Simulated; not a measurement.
**A series of single points on BN**

System: BN (P2₁/c, 8 atoms in the cell).
Method: DFT PBEsol, scalar-relativistic, plane waves, PAW, PAW set soft_1, no spin polarisation.

The 8 runs differ only in the geometry, by a strain of the cell at fixed fractional positions. Against run 5, the strain is εxz = 0.04 η and εzz = η. The structure derives from a Materials Project entry.

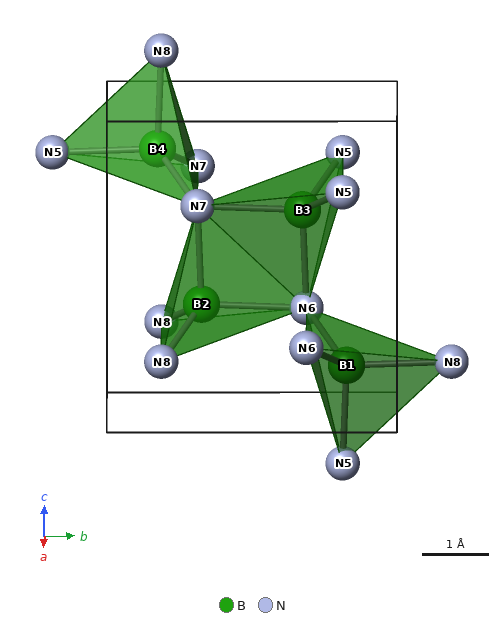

Figure 1. The structure of run 5 (polyhedral view of the cell of the calculation, set on other vectors, seen at an oblique angle; polyhedra are completed across the faces of the cell; atoms are numbered from 1 in the order of the input). An atom can appear more than once, as a periodic image.

**Input of run 5**
```yaml
crystal:
  lattice:
    - [4.3982250342, 0.0, -0.3078757524]
    - [0.0, 4.3982250342, 0.0]
    - [-0.1776623635, 0.0, 2.6078296923]
  atoms:
    - { symbol: B, position: [0.1741337327, 0.8258662673, 0.5] }
    - { symbol: B, position: [0.3258662673, 0.3258662673, 0.0] }
    - { symbol: B, position: [0.6741337327, 0.6741337327, 0.0] }
    - { symbol: B, position: [0.8258662673, 0.1741337327, 0.5] }
    - { symbol: "N", position: [0.8123909516, 0.8123909516, 0.5] }
    - { symbol: "N", position: [0.3123909516, 0.6876090484, 0.0] }
    - { symbol: "N", position: [0.6876090484, 0.3123909516, 0.0] }
    - { symbol: "N", position: [0.1876090484, 0.1876090484, 0.5] }
basis:
  ecutwfc: 520.0
kpoints:
  mp_grid: { grid: [6, 6, 10] }
hamiltonian:
  xc: pbesol
  pseudopotentials: { kind: paw, paw: { folder: soft_1 } }
scf:
  occupations: { method: gaussian, width: 0.05 }
output:
  forces: true
  stress: true
  eigenvalues: true
```

Command:
```bash
dft run input.yaml --threads 2 --pin off --max-ram 4096MiB --backend cpu --events-out ev --progress --plain --runs-dir out
```

Run 6 differs from it as follows:
```diff
-    - [-0.1776623635, 0.0, 2.6078296923]
+    - [-0.1776623635, 0.0, 2.6776256208]
```

**Results, with one run withheld**

```csv
run,strain parameter η (%),"free energy per atom, from the lowest run given (meV)",pressure (GPa),gap on the mesh (eV)
1,−13.4461,341.92,71.40,4.20
2,−8.0677,85.23,32.42,4.35
3,−5.3784,24.74,17.44,4.35
4,−2.6892,0.00,4.89,4.30
5,0.0000,5.10,−5.60,4.26
6,2.6892,?,?,?
7,5.3784,85.10,−21.56,4.20
8,8.0677,151.74,−27.50,3.78
```

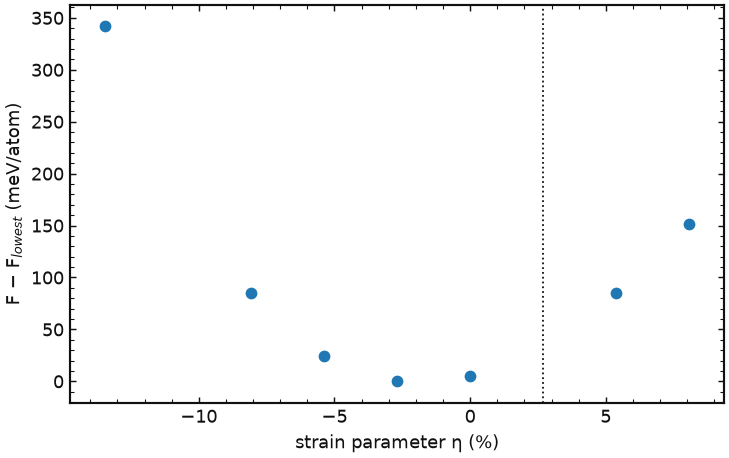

Figure 2. Free energy per atom of the runs given; the dotted line marks run 6.

What should run 6 give?

A cubic polynomial in the coordinate, fitted to the 7 runs given, misses them by at most 1.23 meV per atom. With x = η + 2.3050, it reads F = −1.7652 − 1.6949 x + 2.0809 x² − 0.047903 x³ (meV per atom). At run 6 it gives 35.70 meV per atom, and the run itself gives 34.94. The fit has its minimum at η = −1.8919 %. The fit misses that run by 0.76 meV per atom. The gap on the mesh lies between 3.78 eV (run 8) and 4.35 eV (run 2); run 6 has 4.23 eV. These are gaps of this functional on this mesh, which can miss the band edges; they aren't the measured gap.

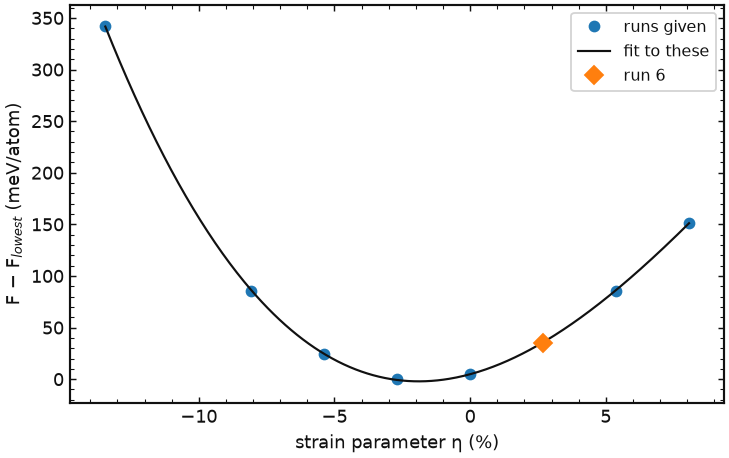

Figure 3. The fit and the withheld run.

**Output, shortened to warnings, some set-up lines, iterations and results (run 6)**
```
Warning: [file] the record states the generating functional pbe (its physics header spells it `PBE`), which answers neither for hamiltonian.xc's functional nor for the pbesol family's — results may be inconsistent (PPs are generated against a specific XC)
Warning: [file] the record states the generating functional pbe (its physics header spells it `PBE`), which answers neither for hamiltonian.xc's functional nor for the pbesol family's — results may be inconsistent (PPs are generated against a specific XC)
Basis set: ecut = 520 eV, 1365 PW (Γ), exchange–correlation on 72×72×40 points (8 copies of the dense FFT grid, shifted against one another)
Symmetry: 4 space group operations
k-points: 128 of 360
Initial density: superposition of atomic densities (chi_scale 0.1, normalization cell, long waves kept (reshape's long-wave potential 0.00 eV rms))
[...]
SCF iter   1: F=—  HF=-2135.788932 eV  |F-HF|=—  |Δ(HF+E_count)|=         —  Δρ=1.33e-1  dr2=7.91e0  ethr=3.10e-3  ⟨swp⟩=5.9  Hψ=14137  notcnv=0  defer=4
SCF iter   2: F=—  HF=-2133.390213 eV  |F-HF|=—  |Δ(HF+E_count)|=    2.40e0  Δρ=6.09e-2  dr2=1.04e0  ethr=3.10e-3  ⟨swp⟩=3.0  Hψ=7479  notcnv=0  defer=322
SCF iter   3: F=—  HF=-2133.150035 eV  |F-HF|=—  |Δ(HF+E_count)|=   2.40e-1  Δρ=2.16e-2  dr2=1.37e-1  ethr=3.10e-3  ⟨swp⟩=2.2  Hψ=5219  notcnv=0  defer=324
SCF iter   4: F=—  HF=-2133.133948 eV  |F-HF|=—  |Δ(HF+E_count)|=   1.61e-2  Δρ=8.85e-3  dr2=2.54e-2  ethr=4.30e-4  ⟨swp⟩=1.1  Hψ=2756  notcnv=0  defer=324
SCF iter   5: F=—  HF=-2133.130265 eV  |F-HF|=—  |Δ(HF+E_count)|=   3.68e-3  Δρ=1.65e-3  dr2=8.82e-4  ethr=7.94e-5  ⟨swp⟩=2.0  Hψ=4797  notcnv=0  defer=196
SCF iter   6: F=—  HF=-2133.130237 eV  |F-HF|=—  |Δ(HF+E_count)|=   2.80e-5  Δρ=2.09e-4  dr2=1.47e-5  ethr=2.76e-6  ⟨swp⟩=2.0  Hψ=4792  notcnv=0  defer=196
SCF iter   7: F=—  HF=-2133.130271 eV  |F-HF|=—  |Δ(HF+E_count)|=   3.43e-5  Δρ=1.19e-5  dr2=5.30e-8  ethr=3.13e-10  ⟨swp⟩=8.5  Hψ=17683  notcnv=0
SCF iter   8: F=-2133.130271 eV  HF=-2133.130271 eV  |F-HF|=2.00e-11  |Δ(HF+E_count)|=   2.79e-8  Δρ=1.98e-6  dr2=9.67e-10  ethr=1.66e-10  ⟨swp⟩=1.6  Hψ=9205  notcnv=0
SCF 1 converged in 8 iterations: F = -2133.130271 eV  dr2 = 9.67e-10
SCF converged after 8 iterations
Free energy (F): -2133.130271 eV
Harris-Foulkes:  -2133.130271 eV  (|F-HF|=2.00e-11)
Internal energy: -2133.130271 eV  (E = F + TS)
E sigma→0 (E₀):  -2133.130271 eV
Fermi energy:    12.488103 eV
--- Per-component energies (eV) ---
  E_band       = 70.074777
  E_kinetic    = 720.810552
  E_local      = -720.832480  (includes V_loc(G=0)·N_el)
  E_nonlocal   = 169.542016
  E_hartree    = 223.962307
  E_xc         = -366.396627
  E_vxc        = -454.601464  (∫ρ·V_xc dr)
  E_paw        = -794.042946  (= ΣΔE_a)
  E_vpaw       = -92.768311  (= ΣTr[D̂ρ^β])
  E_aug_tail   = -0.000134  (compensation charges beyond the density's cutoff)
  E_ewald      = -1366.344197
  E_core_change = 0.171239  (= ΣΔE_core)
  E_smearing   = -0.000000  (= −TS)
  E_closure    = -0.000000  (closes the sum)
  Σ components = -2133.130271   (vs F -2133.130271, Δ=0.00e0)
--- Forces (eV/Å), atoms counted from 1 ---
  atom   1  B     -0.12021119     0.16610857     0.03056906
  atom   2  B      0.12021119     0.16610857    -0.03056906
  atom   3  B     -0.12021119    -0.16610857     0.03056906
  atom   4  B      0.12021119    -0.16610857    -0.03056906
  atom   5  N     -0.03931989     0.14138085     0.36205961
  atom   6  N     -0.03931989    -0.14138085     0.36205961
  atom   7  N      0.03931989     0.14138085    -0.36205961
  atom   8  N      0.03931989    -0.14138085    -0.36205961
  max |Σ_I F_I| component: 2.78e-17 eV/Å
--- Stress (GPa, compression-positive) ---
        1.752429      -0.000000      43.814411
       -0.000000      -3.069426       0.000000
       43.814411       0.000000     -41.687589
  P = ⅓ Tr σ = -14.3349 GPa (-143.349 kbar)
```

Warnings of the run: the PAW datasets were made with another functional.

Cost: 8 timed runs behind this (PBEsol single point; inputs of 8 atoms) needed 11 to 14 s of wall time each (median 12 s), on 2 threads of Arm Neoverse N1. The hosts were shared, and the program was a development build.
